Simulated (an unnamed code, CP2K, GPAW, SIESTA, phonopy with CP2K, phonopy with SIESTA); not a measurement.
**GaN (P6_3mc): zone-centre modes from displaced atoms**

Wanted: relaxed cell and Γ modes of GaN (P6_3mc), from more than one program.

Calculated with the unnamed code; DFT PBE, scalar-relativistic, plane waves, PAW (first level).

**What experiment says.**

For GaN, wurtzite (bulk w-GaN, literature), “Vacancy defect in bulk and at (10overline10) surface of GaN: A combined first-principles theoretical and experimental analysis” (2017, arxiv:1710.05670) quotes earlier work: lattice constant a (a, Expt. column of Table I) 3.189 Å; lattice constant c (c, Expt. column of Table I) 5.186 Å.

For GaN, wurtzite (literature experimental value, sample not described, 2 K), “On the origin of Blue Luminescence in Mg doped GaN” (2017, arxiv:1708.04036) quotes earlier work: band gap (band gap at 2 K) 3.51 eV [Literature value quoted for comparison without method or sample details; may be an …].

The database entry behind the starting cell differs from later determinations by our own check (about 0.3 % short, ideal inner coordinate), so it need not match the best structure at ambient conditions.

## (1) The starting structure

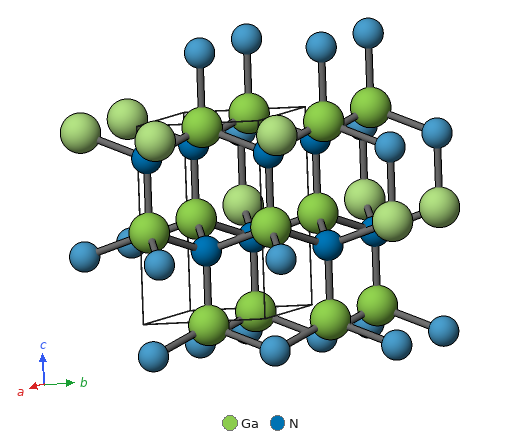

The starting structure, seen slightly off an axis (gallium green, nitrogen blue). 2×2×1 cells are drawn. Some periodic images of atoms are drawn too.

Coordinates:

```cif
data_structure
_symmetry_space_group_name_H-M 'P 1'
_symmetry_Int_Tables_number 1
_cell_length_a 3.1800
_cell_length_b 3.1800
_cell_length_c 5.1660
_cell_angle_alpha 90.000
_cell_angle_beta 90.000
_cell_angle_gamma 120.000
_cell_volume 45.24
loop_
_atom_site_label
_atom_site_type_symbol
_atom_site_fract_x
_atom_site_fract_y
_atom_site_fract_z
_atom_site_occupancy
Ga1 Ga 0.33333 0.66667 0.00000 1
Ga2 Ga 0.66667 0.33333 0.50000 1
N3 N 0.33333 0.66667 0.37500 1
N4 N 0.66667 0.33333 0.87500 1
```

## (2) A probe with smearing

A cheap run with smearing and empty bands tells whether the crystal has a gap, which sets the smearing width and the k meshes later on.

input.yaml reads:

```yaml
crystal:
  lattice:
    - [3.18, 0.0, 0.0]
    - [-1.59, 2.75396078, 0.0]
    - [0.0, 0.0, 5.166]
  atoms:
    - { symbol: Ga, position: [0.33333333, 0.66666667, 0.0] }
    - { symbol: Ga, position: [0.66666667, 0.33333333, 0.5] }
    - { symbol: "N", position: [0.33333333, 0.66666667, 0.375] }
    - { symbol: "N", position: [0.66666667, 0.33333333, 0.875] }
kpoints:
  mp_grid: { grid: [6, 6, 4] }
hamiltonian:
  xc: pbe
scf:
  occupations: { method: gaussian, width: 0.1 }
output:
  forces: true
  stress: true
  eigenvalues: true
```

Started as:

```sh
> dft run input.yaml --threads 4 --pin off --max-ram 9216MiB --backend cpu --events-out ev --progress --plain --runs-dir out
```

Numbers of over 12 decimals in the logs are rounded to 6 here.

Output:

```text
Engine: dft, x86_64-unknown-linux-gnu
Pseudopotentials: kind: paw
Pseudopotential: Ga, paw, valence charge 13, recommended cutoff 420 eV (normal), Ga.paw
Pseudopotential: N, paw, valence charge 5, recommended cutoff 420 eV (normal), N.paw
Functional definition: PBE
  parameter kappa = 0.804
  parameter beta = 0.066725
  exchange = pbe_x(kappa = kappa, mu = beta*pi^2/3)
  correlation = pbe_c(beta = beta)
Crystal: 4 atoms, lattice volume = 45.242 Å³
Basis set: ecut = 420 eV, 881 PW (Γ), exchange–correlation on 48×48×72 points (8 copies of the dense FFT grid, shifted against one another)
Bands: 22, of which v1, the nominal top of the filled ones, is band 18 counted from 1 (17 counted from 0)
Symmetry: 12 space group operations
Space group: P63mc (ITA 186), of the structure as read, at distance tolerance 3.6e-5 Å
k-points: 21 of 144 (time reversal used)
[...]
E_smearing   = -0.000000  (= −TS)
  E_closure    = 0.000000  (closes the sum)
  Σ components = -8335.791713   (vs F -8335.791713, Δ=0.00e0)
--- Forces (eV/Å), atoms counted from 1 ---
  atom   1  Ga     0.00000000    -0.00000000    -0.13717776
  atom   2  Ga    -0.00000000     0.00000000    -0.13717776
  atom   3  N      0.00000000    -0.00000000     0.13717184
  atom   4  N      0.00000000     0.00000000     0.13717184
  max |Σ_I F_I| component: 1.19e-5 eV/Å
--- Stress (GPa, compression-positive) ---
        6.579967       0.000000       0.000000
        0.000000       6.579967       0.000000
        0.000000       0.000000       8.673497
  P = ⅓ Tr σ = 7.2778 GPa (72.778 kbar)
--- Band table (eV; the first three rows and the last of 21) ---
  k-point 0: bands = [... 14 lower, 8.7923, 9.7945, 9.8543, 9.8543, 11.8177, 14.1555, 19.1068, 19.7821]
  k-point 1: bands = [... 14 lower, 8.9404, 8.9404, 9.6917, 9.6917, 13.0059, 14.2609, 18.7172, 19.4889]
  k-point 2: bands = [... 14 lower, 9.3096, 9.3096, 9.3096, 9.3096, 14.1440, 14.1440, 18.3986, 18.3986]
  k-point 20: bands = [... 14 lower, 5.6279, 5.6279, 8.3471, 8.3471, 16.3479, 16.3479, 17.1830, 17.1830]
[key lines of the parts left out:]
SCF converged after 6 iterations
Free energy (F): -8335.791713 eV
Fermi energy:    10.837783 eV
```

It took 6.7 s on 4 threads of Intel Xeon Platinum 8488C (Sapphire Rapids), shared host; peak memory 0.47 GiB; 2.5 s of CPU time.

Worked out from the results:

| Quantity | Value |
| --- | --- |
| pressure | 7.278 GPa |
| gap on the k-mesh | 1.963 eV |
| volume per atom | 11.31 Å³ |

A gap of 2.0 eV opens on this mesh, so the crystal is taken as an insulator; the start stands at 7.3 GPa.

## (3) Relaxing the cell and atoms

Harmonic phonons need atoms free of forces, and the cell at zero pressure is wanted, so the reference level first brings cell and atoms to rest.

input.yaml, the sections that differ from step 2:

```yaml
kpoints:
  mp_grid: { grid: [9, 9, 6] }
scf:
  occupations: { method: gaussian, width: 0.02 }
output:
  forces: true
  stress: true
  eigenvalues: true
  write_density: true
  write_potential: true
  elf: true
  volumetric_format: npy
relax:
  adjacent_minimum: "off"
  f_tol: 0.005
  max_steps: 80
  cell: { stress_tol: 0.05 }
# crystal, hamiltonian: as in step 2
```

Output:

```text
[...]
Crystal: 4 atoms, lattice volume = 45.242 Å³
Basis set: ecut = 420 eV, 881 PW (Γ), exchange–correlation on 48×48×72 points (8 copies of the dense FFT grid, shifted against one another)
Bands: 22, of which v1, the nominal top of the filled ones, is band 18 counted from 1 (17 counted from 0)
Symmetry: 12 space group operations
[...]
k-points: 48 of 486 (time reversal used)
[...]
SCF iter   1: F=—  HF=-8335.795545 eV  |F-HF|=—  |Δ(HF+E_count)|=         —  Δρ=8.46e-4  dr2=1.82e-4  ethr=1.77e-3  ⟨swp⟩=5.4  Hψ=4363  notcnv=0
[...]
SCF iter   6: F=-8335.796297 eV  HF=-8335.796297 eV  |F-HF|=3.49e-9  |Δ(HF+E_count)|=   2.45e-7  Δρ=4.49e-6  dr2=8.22e-9  ethr=2.55e-10  ⟨swp⟩=5.0  Hψ=6112  notcnv=0
SCF 1 converged in 6 iterations: F = -8335.796297 eV  dr2 = 8.22e-9
[...]
relax step   1: F+E_penalty+E_count = -8335.79629747 eV  Δ(F+E_penalty+E_count) = +0.000e0 eV  max|allowed force component| = 1.371e-1 eV/Å  Δτ_max = 0.0000 Å  P = +7.297 GPa  Ω = 45.242 Å³  (6 SCF iters, dr2 threshold 1.00e-7 eV, accepted)
[...]
relax step   2: F+E_penalty+E_count = -8335.82598759 eV  Δ(F+E_penalty+E_count) = -2.969e-2 eV  max|allowed force component| = 9.798e-2 eV/Å  Δτ_max = 0.0003 Å  P = +2.820 GPa  Ω = 46.268 Å³  energy of the carried Pulay correction = -3.296e-3 eV  (6 SCF iters, dr2 threshold 4.00e-7 eV, accepted)
[...]
relax step   4: F+E_penalty+E_count = -8335.83078605 eV  Δ(F+E_penalty+E_count) = -1.203e-4 eV  max|allowed force component| = 6.880e-3 eV/Å  Δτ_max = 0.0021 Å  P = +0.024 GPa  Ω = 46.976 Å³  energy of the carried Pulay correction = -5.527e-3 eV  (4 SCF iters, dr2 threshold 4.00e-7 eV, accepted)
[...]
relax step   6: F+E_penalty+E_count = -8335.83733514 eV  Δ(F+E_penalty+E_count) = -6.563e-3 eV  max|allowed force component| = 2.709e-4 eV/Å  Δτ_max = 0.0000 Å  P = +0.186 GPa  Ω = 46.982 Å³  stress off target by 2.09e-1 GPa  SCF on the basis re-selected at this cell (its energy is not comparable with the rows above)  (7 SCF iters)
[...]
relax step   8: F+E_penalty+E_count = -8335.83735733 eV  Δ(F+E_penalty+E_count) = -1.475e-4 eV  max|allowed force component| = 4.715e-5 eV/Å  Δτ_max = 0.0000 Å  P = +0.003 GPa  Ω = 47.032 Å³  stress off target by 1.08e-2 GPa  SCF on the basis re-selected at this cell (its energy is not comparable with the rows above)  (5 SCF iters)
[...]
SCF converged after 5 iterations
Free energy (F): -8335.837357 eV
[...]
Internal energy: -8335.837357 eV  (E = F + TS)
E sigma→0 (E₀):  -8335.837357 eV
Fermi energy:    10.116563 eV
[...]
--- Forces (eV/Å), atoms counted from 1 ---
  atom   1  Ga     0.00000000    -0.00000000     0.00004691
  atom   2  Ga     0.00000000     0.00000000     0.00004691
  atom   3  N     -0.00000000    -0.00000000    -0.00004739
  atom   4  N     -0.00000000     0.00000000    -0.00004739
  max |Σ_I F_I| component: 9.64e-7 eV/Å
--- Stress (GPa, compression-positive) ---
       -0.000615       0.000000       0.000000
       -0.000000      -0.000615       0.000000
        0.000000       0.000000       0.010834
  P = ⅓ Tr σ = 0.0032 GPa (0.032 kbar)
--- Band table (eV; the first three rows and the last of 48) ---
  k-point 0: bands = [... 14 lower, 8.2654, 9.2252, 9.2612, 9.2612, 10.9718, 13.3281, 18.2823, 18.9969]
  k-point 1: bands = [... 14 lower, 8.3290, 8.3980, 9.1917, 9.1917, 11.6780, 13.3823, 18.0919, 19.0311]
  k-point 2: bands = [... 14 lower, 8.5049, 8.5049, 9.0033, 9.0033, 12.6725, 13.4690, 17.6996, 18.1320]
  k-point 47: bands = [... 14 lower, 5.2245, 5.2245, 7.8422, 7.8422, 15.4895, 15.4895, 16.5102, 16.5102]
--- Relaxed structure (6 steps of the walk, 6 accepted, 2 SCFs on fresh bases) ---
  F+E_penalty+E_count = -8335.83735733 eV   max|allowed force component| = 4.715e-5 eV/Å   (the final SCF, on the basis selected at the relaxed cell)
  cell:  # Å, volume = 47.0318 Å³
    - [3.218410, 0.0, 0]
    - [-1.609205, 2.787225, 0]
    - [0, 0.0, 5.242975]
  atoms:
    - { symbol: Ga, position: [0.333333, 0.666667, -0.00086885] }
    - { symbol: Ga, position: [0.666667, 0.333333, 0.499131] }
    - { symbol: N, position: [0.333333, 0.666667, 0.375869] }
    - { symbol: N, position: [0.666667, 0.333333, 0.875869] }
```

The job ended after 7.7 s (4 threads; peak memory 0.57 GiB; 28 s of CPU time).

The steps of the relaxation:

```tsv
step	energy less that of the first step (eV)	largest force component (eV/Å)	pressure (GPa)	volume (Å³)
1	0.0000	0.1371	7.30	45.24
2	-0.0297	0.0980	2.82	46.27
3	-0.0344	0.0458	0.13	46.95
4	-0.0345	0.0069	0.02	46.98
5	-0.0345	0.0001	0.00	46.98
6*	-0.0410	0.0003	0.19	46.98
7	-0.0409	0.0001	0.00	47.03
8*	-0.0411	0.0000	0.00	47.03
```

Relaxation steps marked * repeat the geometry before them on a plane-wave basis chosen anew for their cell, so energy and pressure can jump there.

Forces are held to the 12 operations that the run works with; a distortion that breaks them can't arise in this run.

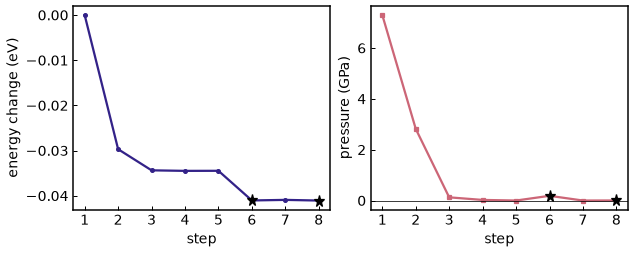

Energy and pressure along the relaxation. Stars mark steps on a basis chosen anew.

```tsv
conventional cell, symmetrised	before	after	change
a (Å)	3.180	3.218	+1.2 %
b (Å)	3.180	3.218	+1.2 %
c (Å)	5.166	5.243	+1.5 %
volume (Å³/atom)	11.31	11.76	+4.0 %
```

Final coordinates:

```xyz
4
Lattice="3.2184 0.0000 0.0000 -1.6092 2.7872 0.0000 0.0000 0.0000 5.2430" Properties=species:S:1:pos:R:3 pbc="T T T"
Ga    0.0000    1.8582   -0.0046
Ga    1.6092    0.9291    2.6169
N     0.0000    1.8582    1.9707
N     1.6092    0.9291    4.5922
```

Numbers from this step:

```
pressure          : 0.003201 GPa
gap on the k-mesh : 1.711 eV
volume per atom   : 11.76 Å³
```

## (4) Tight relaxation

Linear response wants forces and stress near zero, so the relaxation is tightened. Mesh or smearing change with it, which can move the cell a little.

input.yaml reads:

```yaml
crystal:
  lattice:
    - [3.2184103149, 0.0, 0.0]
    - [-1.6092051574, 2.7872250925, 0.0]
    - [0.0, 0.0, 5.2429748539]
  atoms:
    - { symbol: Ga, position: [0.3333333333, 0.6666666667, -0.0008688499] }
    - { symbol: Ga, position: [0.6666666667, 0.3333333333, 0.4991311501] }
    - { symbol: "N", position: [0.3333333333, 0.6666666667, 0.3758688499] }
    - { symbol: "N", position: [0.6666666667, 0.3333333333, 0.8758688499] }
kpoints:
  mp_grid: { grid: [9, 9, 6] }
hamiltonian:
  xc: pbe
scf:
  occupations: { method: fixed }
output:
  forces: true
  stress: true
  eigenvalues: true
relax:
  adjacent_minimum: "off"
  f_tol: 0.001
  max_steps: 60
  cell: { stress_tol: 0.01 }
```

Output:

```text
[...]
Crystal: 4 atoms, lattice volume = 47.032 Å³
Basis set: ecut = 420 eV, 941 PW (Γ), exchange–correlation on 48×48×72 points (8 copies of the dense FFT grid, shifted against one another)
Bands: 22, of which v1, the nominal top of the filled ones, is band 18 counted from 1 (17 counted from 0)
Symmetry: 12 space group operations
[...]
k-points: 48 of 486 (time reversal used)
[...]
SCF iter   1: F=—  HF=-8335.836644 eV  |F-HF|=—  |Δ(HF+E_count)|=         —  Δρ=8.73e-4  dr2=2.45e-4  ethr=1.77e-3  ⟨swp⟩=4.1  Hψ=3698  notcnv=0  defer=38
[...]
SCF iter   6: F=-8335.837357 eV  HF=-8335.837357 eV  |F-HF|=2.34e-9  |Δ(HF+E_count)|=   2.85e-7  Δρ=4.94e-6  dr2=9.61e-9  ethr=2.78e-10  ⟨swp⟩=6.2  Hψ=4898  notcnv=0
SCF 1 converged in 6 iterations: F = -8335.837357 eV  dr2 = 9.61e-9
[...]
relax step   1: F+E_penalty+E_count = -8335.83735733 eV  Δ(F+E_penalty+E_count) = +0.000e0 eV  max|allowed force component| = 3.900e-5 eV/Å  Δτ_max = 0.0000 Å  P = +0.003 GPa  Ω = 47.032 Å³  (6 SCF iters, dr2 threshold 1.00e-7 eV, accepted)
[...]
relax step   2: F+E_penalty+E_count = -8335.83735577 eV  Δ(F+E_penalty+E_count) = +1.554e-6 eV  max|allowed force component| = 5.246e-5 eV/Å  Δτ_max = 0.0000 Å  P = +0.001 GPa  Ω = 47.032 Å³  energy of the carried Pulay correction = -1.612e-6 eV  (4 SCF iters, dr2 threshold 2.75e-10 eV, accepted)
[...]
relax step   3: F+E_penalty+E_count = -8335.83735577 eV  Δ(F+E_penalty+E_count) = -4.547e-11 eV  max|allowed force component| = 5.036e-5 eV/Å  Δτ_max = 0.0000 Å  P = +0.001 GPa  Ω = 47.032 Å³  stress off target by 1.47e-3 GPa  SCF on the basis re-selected at this cell (its energy is not comparable with the rows above)  (4 SCF iters)
[...]
SCF converged after 4 iterations
Free energy (F): -8335.837356 eV
[...]
Internal energy: -8335.837356 eV  (E = F + TS)
E sigma→0 (E₀):  -8335.837356 eV
Fermi energy:    9.261120 eV
[...]
--- Forces (eV/Å), atoms counted from 1 ---
  atom   1  Ga     0.00000000    -0.00000000    -0.00005037
  atom   2  Ga    -0.00000000     0.00000000    -0.00005037
  atom   3  N      0.00000000    -0.00000000     0.00005035
  atom   4  N      0.00000000     0.00000000     0.00005035
  max |Σ_I F_I| component: 3.41e-8 eV/Å
--- Stress (GPa, compression-positive) ---
        0.001474      -0.000000       0.000000
       -0.000000       0.001474       0.000000
        0.000000      -0.000000       0.001150
  P = ⅓ Tr σ = 0.0014 GPa (0.014 kbar)
--- Band table (eV; the first three rows and the last of 48) ---
  k-point 0: bands = [... 14 lower, 8.2655, 9.2249, 9.2611, 9.2611, 10.9715, 13.3284, 18.2817, 18.9971]
  k-point 1: bands = [... 14 lower, 8.3291, 8.3976, 9.1916, 9.1916, 11.6778, 13.3825, 18.0914, 19.0313]
  k-point 2: bands = [... 14 lower, 8.5049, 8.5049, 9.0033, 9.0033, 12.6723, 13.4691, 17.6991, 18.1316]
  k-point 47: bands = [... 14 lower, 5.2244, 5.2244, 7.8418, 7.8418, 15.4889, 15.4889, 16.5098, 16.5098]
--- Relaxed structure (2 steps of the walk, 2 accepted, 1 SCFs on fresh bases) ---
[...]
cell:  # Å, volume = 47.0323 Å³
    - [3.218373, -2.8867273922271085e-11, 0]
    - [-1.609186, 2.787193, 0]
    - [0, 0, 5.243153]
  atoms:
    - { symbol: Ga, position: [0.333333, 0.666667, -0.000864488] }
    - { symbol: Ga, position: [0.666667, 0.333333, 0.499136] }
    - { symbol: N, position: [0.333333, 0.666667, 0.375864] }
    - { symbol: N, position: [0.666667, 0.333333, 0.875864] }
```

Run time: 2 s. Hardware: 4 threads; peak memory 0.55 GiB.

Little changed from the start: no atom moved by 0.005 Å and no cell edge by 0.1 %.

Numbers from this step:

```
pressure          : 0.001366 GPa
gap on the k-mesh : 1.710 eV
```

The pressure is down to 0.001 GPa, small enough for phonons.

(Continued in part 2 of 4.)

[Host names and launcher messages were left out of these logs when they were recorded.]

[Logs are printed without paths, hosts, clocks, repeated set-up lines and the standing remarks that a program may print on its own settings, such as how far it seeks lower states.]

[Hosts, paths, dates, database ids (printed as entryN), source tags and the programs' standing remarks are cut or masked in the printed files.]
